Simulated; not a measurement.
# The vacancy V_O (site 1) in SnP2O7 (P-1) at charge −1, part 2 of 2

Wanted: the geometry of V_O (site 1) at charge −1 in SnP2O7 (P-1), and the states that it brings. We take a cell of 80 host atoms with 1 O taken out.

Plane-wave PAW DFT, PBEsol; relaxation and single points of a defect supercell at fixed charge in a uniform background.

So far: Set-up; Geometry, PBEsol.

## 2. Geometry, PBEsol (continued)

Level of this step: plane-wave PAW DFT, PBEsol; relaxation of all atoms of a defect supercell at fixed charge in a uniform background.

Relaxation path:

```csv
step,energy less that of the first step (eV),largest force component (eV/Å)
1,0.0000,5.6972
2,-2.5126,2.8480
3,-3.6327,0.8293
4,-3.6647,0.5367
5,-3.6027,1.3493
6,-3.8123,0.4031
7,-3.8326,0.1693
8,-3.8372,0.1018
9,-3.8287,0.1228
10,-3.8106,0.5110
11,-3.8398,0.0209
12,-3.8398,0.0338
13,-3.8399,0.0093
```

Relaxation steps 5, 9, 10, 12 were tried and not accepted.

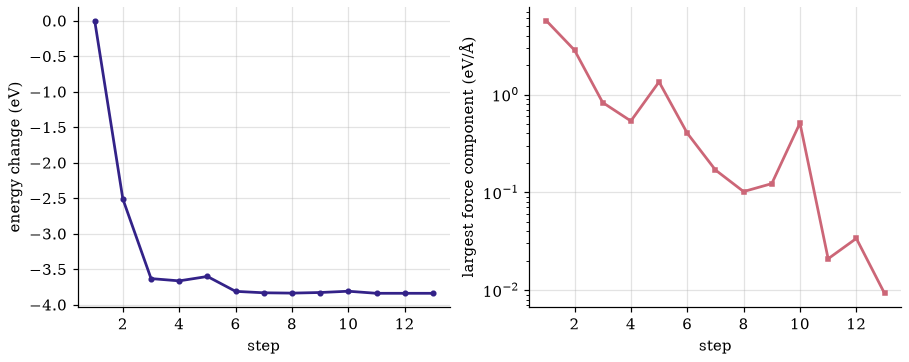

Energy and largest force along the relaxation.

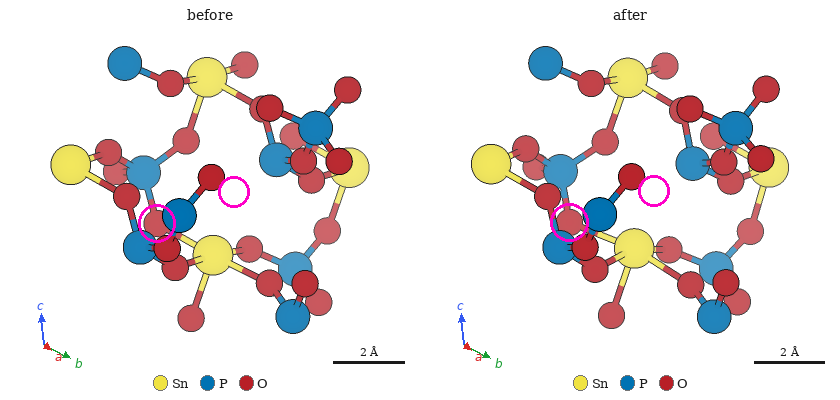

Before and after: the atoms that start within 5 Å of the centre. O25, which moves most, is ringed if it is among them. A ring with no atom in it marks the empty centre.

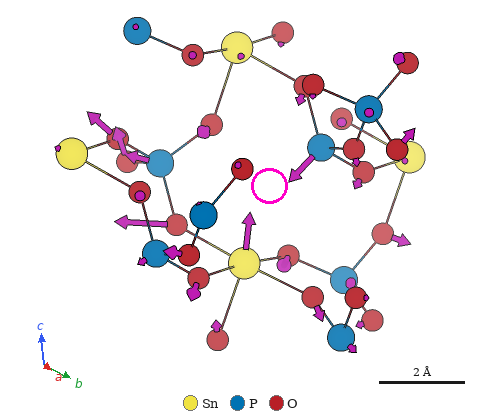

Displacements in the relaxation from the typed sites near the centre, exaggerated, the mean shift taken out; the longest in the cell stands for 0.24 Å. A ring marks the centre wherever it is empty.

The atoms that moved most (Å, from the sites as typed, ahead of the random displacement, the mean shift of all atoms taken out):

```csv
atom,dx,dy,dz,length
O25,-0.154,-0.049,-0.181,0.242
O57,0.045,-0.188,-0.068,0.205
O65,0.138,-0.082,0.072,0.176
Sn1,0.100,0.097,-0.099,0.171
P20,-0.135,-0.090,-0.002,0.162
O33,-0.018,0.014,-0.148,0.150
O37,0.058,0.014,-0.135,0.148
P13,-0.065,-0.004,-0.096,0.115
```

The largest force component ends at 0.0093 eV/Å, within the tolerance of 0.02 eV/Å. The energy fell by 3.84 eV, counted from the randomly displaced start.

Neighbours of the ideal centre at the end:

```csv
atom,distance (Å)
P20,1.372
Sn1,1.891
O67,2.478
O79,2.491
O71,2.515
O52,2.823
O44,2.899
O70,3.011
```

## 3. Single point on the relaxed structure

The relaxed structure is kept and the sampling changed to a 2×2×2 shifted mesh. This run also reports how far each state near the gap is spread, and the spin density at the nuclei.

The sampling is now a 2×2×2 shifted mesh.

The input, qm1_M1.point/input.yaml:

```yaml
crystal:
  checkpoint: "../qm1_M1.relax.run"
  host: checkpoint
total_charge: -1
basis:
  ecutwfc: 420
  xc_grid: 2
hamiltonian:
  xc: pbesol
kpoints:
  mp_grid: { grid: [2, 2, 2], shift: [0.5, 0.5, 0.5] }
magnetization:
  spin_polarized: true
  initial_magnetization: 1
  spin_locking: { lock_magnetization: hard }
scf:
  occupations: { method: fermi_dirac, width: 0.01 }
  max_iter: 60
output:
  forces: true
  eigenvalues: true
  charged_corrections:
    epsilon: [2.8, 2.77, 2.75]
    static_epsilon: [[6.3, 0.2, -0.02], [0.2, 6.28, -0.03], [-0.02, -0.03, 6.1]]
    defect_position: [0.580037, 0.555857, 0.466618]
  eigenstates: { localisation: true }
  populations: true
  efg: {}
checkpoint:
  read: "../qm1_M1.relax.run"
  write: "../qm1_M1.point.run"
  compress: false
  write_wavefunctions: false
  write_every: 100000
```

Started as:

```
dft run input.yaml --threads 4 --pin off --max-ram 15073MiB --backend cpu --events-out ev --progress --plain --runs-dir out
```

Numbers of over 12 decimals in the logs are rounded to 6 here.

Log:

```text
[...]
crystal.checkpoint: the structure is that of <dir>, a `relax` run, at its step 13: its result, under pbesol at a charge of -1 e; 79 atoms read, 0 with a starting moment; crystal.structure_sha256 for this input is
Sn: output.efg is read without spin–orbit coupling, which moves field gradients at and beside such atoms by some per cent and up to a factor of two; PAW files take it under magnetization.noncollinear and magnetization.spin_orbit
[...]
Crystal: 79 atoms, lattice volume = 1093.435 Å³
Basis set: ecut = 420 eV, 21345 PW (Γ), exchange–correlation on 192×144×144 points (8 copies of the dense FFT grid, shifted against one another)
Bands: 341, of which v1, the nominal top of the filled ones, is band 262 counted from 1 (261 counted from 0)
Symmetry: 1 space group operations
[...]
k-points: 4 of 8 (time reversal used)
[...]
Stability of the state it starts from, as read at its close in the collinear treatment: not read negative (Ritz values of 1 − χ₀K, real part plus size of imaginary part, from 1.1 to 1.5, by its mixing steps under no symmetry); [...]
Starting moments: Σ|m| = 1 μB on 79 of 79 sites; this step starts from the density that it was given
[...]
iter 1 solved again at ethr=2.67e-7 eV; its pass at ethr=3.10e-3 eV (dr2=1.40e-3 eV) is discarded
[...]
SCF iter   7: F=-90303.049584 eV  HF=-90303.049584 eV  |F-HF|=8.44e-10  |Δ(HF+E_count)|=   5.22e-8  Δρ=5.19e-7 (↑5.19e-7 ↓5.04e-7)  dr2=1.01e-8  dr2_m=2.28e-10  M=1.000 μB ∫|m|=1.106 μB  ethr=6.91e-12  ⟨swp⟩=5.1  Hψ=7126  notcnv=0
SCF 1 converged in 7 iterations: F = -90303.049584 eV  dr2 = 1.01e-8
[...]
SCF converged after 7 iterations
[...]
Magnetization: 1.0000 μB (262.0000 up, 261.0000 down)
Absolute magnetization: 1.0568 μB (∫|ρ↑−ρ↓|, with the PAW one-centre terms)
[...]
Per-site moments (μB) at R_I (Å): [(0.144640, 0.881570), (0.00228195, 0.834711), (1.646863258949129e-6, 0.835260), [... 76 left out ...]
Free energy (F): -90303.049584 eV
[...]
Internal energy: -90303.049584 eV  (E = F + TS)
E sigma→0 (E₀):  -90303.049584 eV
Fermi energy:    6.388614 (↑ 6.758383, ↓ 5.267692) eV
[...]
--- Forces (eV/Å), atoms counted from 1 ---
  atom   1  Sn    -0.00124460    -0.00346029    -0.00434405
  atom   2  Sn     0.00749766    -0.00368325    -0.00403635
  [... 17 atoms left out ...]
  atom  20  P     -0.00586549     0.01767720    -0.00167674
  [... 4 atoms left out ...]
  atom  25  O      0.00631677    -0.00571401    -0.00202271
  [... 18 atoms left out ...]
  atom  44  O     -0.00740110    -0.00015178     0.00691360
  [... 7 atoms left out ...]
  atom  52  O     -0.00590830     0.00581685    -0.00216766
  [... 4 atoms left out ...]
  atom  57  O      0.01284955    -0.00174957    -0.00022357
  [... 9 atoms left out ...]
  atom  67  O      0.00896041     0.00284673     0.00453736
  [... 2 atoms left out ...]
  atom  70  O     -0.00838638     0.00876028    -0.01955711
  atom  71  O     -0.00361386     0.00730771    -0.00987285
  [... 7 atoms left out ...]
  atom  79  O      0.00722720    -0.00474330    -0.00152546
  max |Σ_I F_I| component: 6.05e-6 eV/Å
--- PAW observables at the nuclei: V_zz in 10²¹ V/m², potentials from the cell's mean, atoms counted from 1 ---
  atom   1  Sn V_zz =    -6.800904   η = 0.1370   by run symmetry: allowed
            electrostatic potential = -8167.738050 V   contact ρ = 1234604.354055 e/Å³   contact ρ_s (e/Å³): all electrons +83.506228, valence +82.404901
  [... 36 lines on atoms farther from the defect left out ...]
  atom  20  P  V_zz =   -10.724134   η = 0.6395   by run symmetry: allowed
[...]
atom  25  O  V_zz =    +8.437353   η = 0.5089   by run symmetry: allowed
[...]
atom  44  O  V_zz =   +10.959246   η = 0.0792   by run symmetry: allowed
[...]
atom  52  O  V_zz =   +11.185821   η = 0.2819   by run symmetry: allowed
[...]
atom  57  O  V_zz =    +9.521017   η = 0.4781   by run symmetry: allowed
[...]
atom  67  O  V_zz =   +13.705302   η = 0.2490   by run symmetry: allowed
[...]
atom  70  O  V_zz =    +9.393924   η = 0.3718   by run symmetry: allowed
[...]
atom  71  O  V_zz =   +11.798842   η = 0.2567   by run symmetry: allowed
[...]
atom  79  O  V_zz =   +10.328105   η = 0.4468   by run symmetry: allowed
[...]
--- Charged-cell corrections in eV (Makov–Payne, q = -1.000 e, ε = [2.800, 2.770, 2.750] of the electrons, [[6.300, 0.200, -0.020], [0.200, 6.280, -0.030], [-0.020, -0.030, 6.100]] with the ions) ---
[...]
F Makov-Payne    = n/a  (the rows are of the electrons' constant alone; dft place-levels tells what screens the charge)
[...]
--- Band table (eV; the first three rows and the last of 8) ---
[...]
[... further k-points left out ...]
--- Löwdin populations: 79 sites ---
  site symbol       q [e]    m [muB]
     0     Sn     12.7892     0.3992
     1     Sn     12.2073     0.0105
  [... 17 atoms left out ...]
    19      P      3.5179     0.1900
  [... 4 atoms left out ...]
    24      O      6.7576     0.0705
  [... 18 atoms left out ...]
    43      O      6.7792     0.0315
  [... 7 atoms left out ...]
    51      O      6.7809    -0.0009
  [... 4 atoms left out ...]
    56      O      6.7654     0.0518
  [... 9 atoms left out ...]
    66      O      6.7110     0.0252
  [... 2 atoms left out ...]
    69      O      6.7747     0.0499
    70      O      6.7650     0.0067
  [... 7 atoms left out ...]
    78      O      6.7459     0.0427
  spilling = 0.013697 (of n_electrons = 523.000000)
```

Wall time 4.8 min (4 threads of Arm Neoverse V2, shared host); peak memory 7 GiB.

Reading the cycles: dr2 is the Hartree energy of the density residual (eV), the measure of convergence; HF is the Harris–Foulkes estimate of the energy, which meets the free energy F at convergence.

Under PBEsol at a 2×2×2 shifted mesh the largest force component on this structure is 0.03 eV/Å.

From eigenstates.tsv, first k-point; energies on the run's zero. The participation number counts the atoms that a state is spread over, of 79; bands count from 0.

```csv
spin,band,energy (eV),occupation,participation,largest share on,share
down,255,2.893,1.00,22.4,O56,0.11
down,256,2.936,1.00,20.4,O70,0.11
down,257,2.976,1.00,14.7,O57,0.15
down,258,3.098,1.00,9.9,O29,0.22
down,259,3.179,1.00,9.1,O44,0.23
down,260,3.968,1.00,7.1,P20,0.29
down,261,6.570,0.00,6.8,Sn1,0.32
down,262,7.603,0.00,20.1,Sn6,0.14
down,263,7.750,0.00,18.7,Sn5,0.17
down,264,7.819,0.00,26.2,Sn7,0.12
down,265,7.858,0.00,35.6,Sn3,0.08
up,256,2.905,1.00,24.2,O70,0.09
up,257,2.948,1.00,15.8,O57,0.14
up,258,3.078,1.00,9.7,O29,0.22
up,259,3.148,1.00,9.4,O44,0.22
up,260,3.715,1.00,7.8,P20,0.27
up,261,6.176,1.00,6.7,Sn1,0.32
up,262,7.600,0.00,20.3,Sn6,0.14
up,263,7.745,0.00,20.5,Sn5,0.16
up,264,7.813,0.00,27.4,Sn7,0.12
up,265,7.851,0.00,35.8,Sn3,0.08
up,266,7.986,0.00,25.8,Sn8,0.14
```

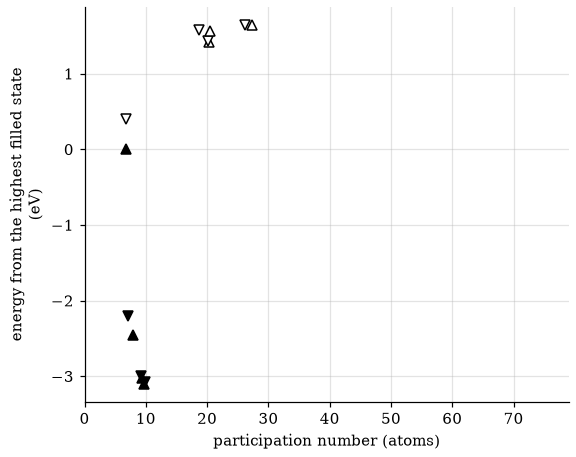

States next to the filling edge at the first k-point: energy against spread. Filled marks are occupied, open marks empty; triangles up and down are the spins.

Under PBEsol at the first k-point of a 2×2×2 shifted mesh, the highest filled state is spin up, spread over 7 of 79 atoms, and the lowest empty one, 0.39 eV above it, is spin down, spread over 7 of 79 atoms.

Löwdin populations of the atoms near the centre, and their excess over far atoms of the same element, which can also hold differences between inequivalent host sites (the log counts sites from 0):

```csv
atom,distance from the centre (Å),electrons,excess
P20,1.37,3.518,0.718
Sn1,1.89,12.789,0.614
O67,2.48,6.711,-0.057
O79,2.49,6.746,-0.022
O71,2.52,6.765,-0.003
O52,2.82,6.781,0.013
O44,2.90,6.779,0.011
O70,3.01,6.775,0.007
```

The largest moments in the atoms' spheres: Sn1 0.14, O25 0.06, P20 0.05, O57 0.05, O70 0.04, O79 0.04 μB.

Isotropic hyperfine couplings from the contact spin densities (Fermi contact term with core polarisation, no dipolar part), the largest:

```csv
atom,isotope,distance from the centre (Å),contact spin density (e/Å³),A (MHz)
Sn1,119Sn,1.89,83.5,-20741.2
P20,31P,1.37,6.07,1629.5
Sn2,119Sn,4.41,1.33,-330.6
Sn4,119Sn,6.61,0.444,-110.4
P12,31P,4.17,0.330,88.6
O44,17O,2.90,0.979,-87.9
O57,17O,3.18,0.922,-82.8
O25,17O,3.08,0.873,-78.4
O70,17O,3.01,0.790,-71.0
O67,17O,2.48,0.637,-57.2
```

From the caveats of place-levels on the PBEsol run of this state at a 2×2×2 shifted mesh, each cut to its opening words:

- charge −1 (1 μB): it parts from the run at its places by a charge that spreads by about 1.7 Å along one vector (1.4 Å or more is wide), by its potential at epsilon [2.8, 2.77, [...]
- charge −1 (1 μB): the far atoms show a dipole or second moment of the defect's charge, for which the correction takes or leaves out 0.09 eV: further moments aren't read, and the [...]
- charge −1 (1 μB): its displacements don't fall off away from the defect: farther atoms stand 0.022 Å off the host's places

## 4. Outcome

```json
{
 "charge": "−1",
 "total moment": "1.00 μB, locked in the input",
 "energy gained in the first finished relaxation of this state as set up": "3.84 eV, from the randomly displaced start",
 "largest displacement from the ideal sites": "0.24 Å",
 "atoms nearest to the centre": "P 1.37, Sn 1.89, O 2.48, O 2.49, O 2.52, O 2.82 Å",
 "correction by place-levels, image charge and alignment (PBEsol)": "0.30 eV",
 "highest filled state at the first k-point": "spin up, spread over 7 of 79 atoms",
 "lowest empty state at the first k-point": "0.39 eV above it, spin down, spread over 7 of 79 atoms",
 "largest contact hyperfine coupling": "-20741 MHz (119Sn, Sn1)"
}
```

What this shows: At charge −1 the cell relaxes by 3.84 eV from its start (a figure that depends in part on that start) in its first finished relaxation; after the last one (PBEsol) atoms stand up to 0.24 Å from the ideal sites; at the first k-point the highest filled state is spread over 7 of 79 atoms and the lowest empty one lies 0.39 eV above it. place-levels (PBEsol) holds charge −1 at 1 μB, and puts (0/−1) at 3.84 eV above the valence top, with a gap of 4.17 eV. The energy fell by 3.840 eV from the randomly displaced start; against the sites as typed, O25 ends farthest off, by 0.24 Å, once the mean shift is taken out. Against a neutral run at the same places, place-levels reads the difference in charge as wide (1.73 Å where it is widest against the cell, wide from 1.38 Å); the carrier so read can be that of either run. Limits: PBEsol makes the gap too small and tends to spread out bound carriers; spin–orbit coupling, which can matter with heavy atoms, is left out.

[Logs are printed without paths, hosts, clocks, repeated set-up lines and the standing remarks that a program may print on its own settings, such as how far it seeks lower states.]

[Hosts, paths, dates, database ids (printed as entryN), source tags and the programs' standing remarks are cut or masked in the printed files.]

[A defect's name tells the site on which it was built; relaxed atoms can leave that site.]

[For some hosts the program warned that the k-mesh of the response run may be too coarse for force constants and the static dielectric constant; such warnings are not shown here.]
